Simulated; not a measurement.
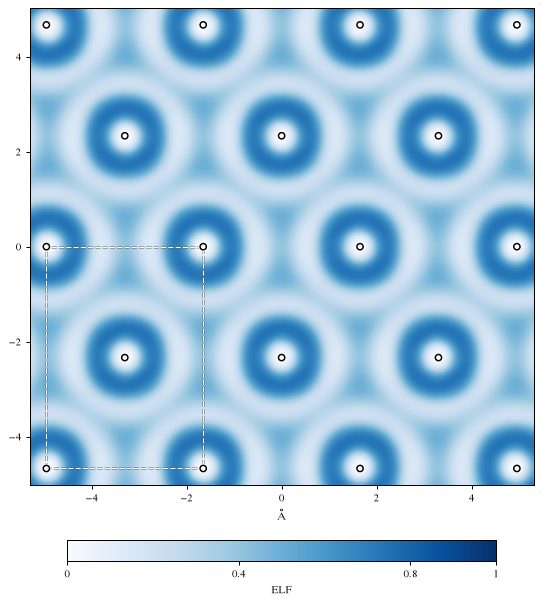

Figure. Ta. Electron localisation function on the (11̄0) plane of the conventional cell. Circles mark the nuclei in the plane (Ta).

Space group Im-3m; computed pressure about −4 GPa in this cell.

Method: Kohn-Sham DFT of a periodic cell, PBEsol, built-in PAW.

In a PAW calculation such maps are meaningful between the atoms, not at the nuclei.

The calculation's input:

```
crystal:
  lattice:
    - [-1.65128, 1.65128, 1.65128]
    - [1.65128, -1.65128, 1.65128]
    - [1.65128, 1.65128, -1.65128]
  atoms:
    - { symbol: Ta, position: [0.0, 0.0, 0.0] }
hamiltonian:
  xc: pbesol
  pseudopotentials: { kind: paw }
kpoints:
  mp_grid: { grid: [11, 11, 11] }
  band_path:
    path:
      - [[0.0, 0.0, 0.0], [0.5, -0.5, 0.5], [0.0, 0.0, 0.5], [0.0, 0.0, 0.0], [0.25, 0.25, 0.25], [0.5, -0.5, 0.5]]
      - [[0.25, 0.25, 0.25], [0.0, 0.0, 0.5]]
    npoints: 14
scf:
  occupations: { method: fermi_dirac, width: 0.05 }
  n_extra_bands: 6
output:
  forces: true
  stress: true
  eigenvalues: true
  fatbands: true
  write_density: true
  write_potential: true
  elf: true
  volumetric_format: npy
```

Run with:

```sh
dft run input.yaml --threads 2 --pin off --max-ram 5632MiB --backend cpu --events-out ev --progress --plain --runs-dir out
```

Below, planes, directions and counts refer to the conventional cell (a = 3.30 Å, b = 3.30 Å, c = 3.30 Å, α = 90.00°, β = 90.00°, γ = 90.00°).

### Interpret the plot.

The plane passes through Ta nuclei.
Ta–Ta (2.86 Å): the ELF is about 0.30 at the midpoint.
The features right at Ta lie inside the PAW spheres, where the map follows smoothed inner orbitals and isn't to be read closely.

### Does the calculation give a band gap?

It is metallic or semimetallic at this level of theory: no gap opens.

The PBEsol band structure behind this took 1.2 s (wall time) on 2 threads of Arm Neoverse V1, with a peak memory of 0.26 GiB. The host was shared, and the program was a development build.
